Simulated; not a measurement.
## Single-point calculation of CHNaSi

The run: single-point calculation of CHNaSi. Method and program: RHF-CCSD(T), frozen core/def2-TZVPP.

The geometry is a minimum found at another level. The geometry comes from this level: PBE0-D4/def2-TZVP.

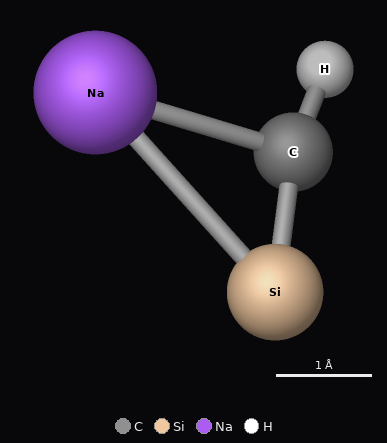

Figure 1. The input geometry (ball-and-stick view, seen at a tilt). Sticks mark near contacts.

## Input
```yaml
crystal:
  periodic: [false, false, false]
  atoms:
    - {symbol: C, position_ang: [-0.358866, 0.312603, -0.293698]}
    - {symbol: Si, position_ang: [-0.699845, -1.271924, -0.599828]}
    - {symbol: Na, position_ang: [1.379450, -0.435101, 1.140482]}
    - {symbol: H, position_ang: [-0.320739, 1.394421, -0.246955]}
basis:
  gaussian: {orbitals: def2-TZVPP}
correlation: {method: ccsd_t}
```

Hardware: 2 threads of Arm Neoverse N1, 77 GiB of memory available, shared host.

Run as:
```bash
dft run in.yaml --threads 2 --pin off --events-out ev --progress --plain --max-ram 4352MiB
```

## Output
```
Functional definition: HF
  name "HF"
  cite "Fock, Z. Phys. 61, 126 (1930) doi:10.1007/BF01340294"
  parent pbe
  exchange = exact_x
  correlation = 0
804 factors; integrals over basis functions are off by at most 1.1e-3 eV
mean field evaluation 1: about -13306.3444 eV, gradient 4.2e1 eV
mean field evaluation 2: about -13306.3475 eV, gradient 4.2e1 eV
mean field evaluation 4: about -13311.0651 eV, gradient 3.8e0 eV
mean field evaluation 8: about -13311.1346 eV, gradient 9.1e-4 eV
mean field evaluation 16: about -13311.1319 eV, gradient 2.5e-1 eV
mean field evaluation 32: about -13304.0080 eV, gradient 1.6e-2 eV
mean field -13311.13464874 eV, -489.1751757301 hartree, gradient 4.0e-6 eV, S^2 0.000000; 0 other end points of the search recorded, 0 dependent functions left out; unrestricted orbitals would lower it
7 core orbitals not correlated: weight in the atoms' cores, before any rotation towards them, 1.000 or more for the frozen orbitals, at most 0.000 for the correlated occupied ones
reference -13311.13464874 eV, -489.1751757301 hartree; 9, 9 occupied and 103, 103 virtual orbitals, 804 factors
second order -12.25220037 eV of doubles, -0.00000000 eV of singles
cycle   1  -12.24075371 eV  change    1.1e-2 eV  update   1.0e-1
cycle   2  -12.58039379 eV  change   -3.4e-1 eV  update   3.4e-2
cycle   3  -12.66465172 eV  change   -8.4e-2 eV  update   1.6e-2
cycle   4  -12.66237312 eV  change    2.3e-3 eV  update   4.7e-3
cycle   5  -12.66336081 eV  change   -9.9e-4 eV  update   2.3e-3
cycle   6  -12.66410173 eV  change   -7.4e-4 eV  update   7.0e-4
cycle   7  -12.66397586 eV  change    1.3e-4 eV  update   2.6e-4
cycle   8  -12.66399962 eV  change   -2.4e-5 eV  update   1.2e-4
cycle   9  -12.66400238 eV  change   -2.8e-6 eV  update   4.6e-5
cycle  10  -12.66397473 eV  change    2.8e-5 eV  update   1.7e-5
cycle  11  -12.66396919 eV  change    5.5e-6 eV  update   7.4e-6
```

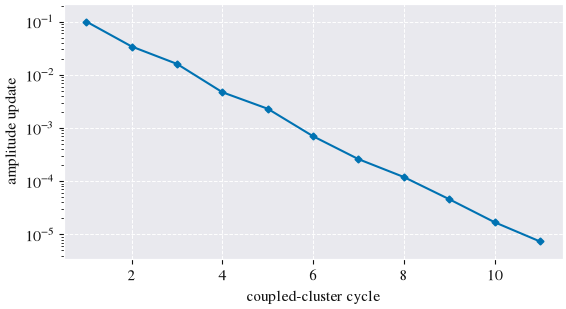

Figure 2. Convergence of the coupled-cluster equations: amplitude update against the coupled-cluster cycle. The residual falls at every step.

```
perturbative correction -0.60818153 eV, -0.0223502590 hartree
Total energy: -13324.40679946 eV, -489.6629182728 hartree
```

## Key numbers

| quantity | value |
| --- | --- |
| outcome | converged |
| total energy | −13324.4068 eV |
| mean-field energy | −13311.1346 eV |
| CCSD correlation | −12.6640 eV |
| (T) correction | −0.6082 eV |
| T1 diagnostic | 0.014 |
| SCF solution under orbital rotations | stable within restricted orbitals |
| wall time | 12 s (CPU time 22 s) |
| peak memory | 0.52 GiB |
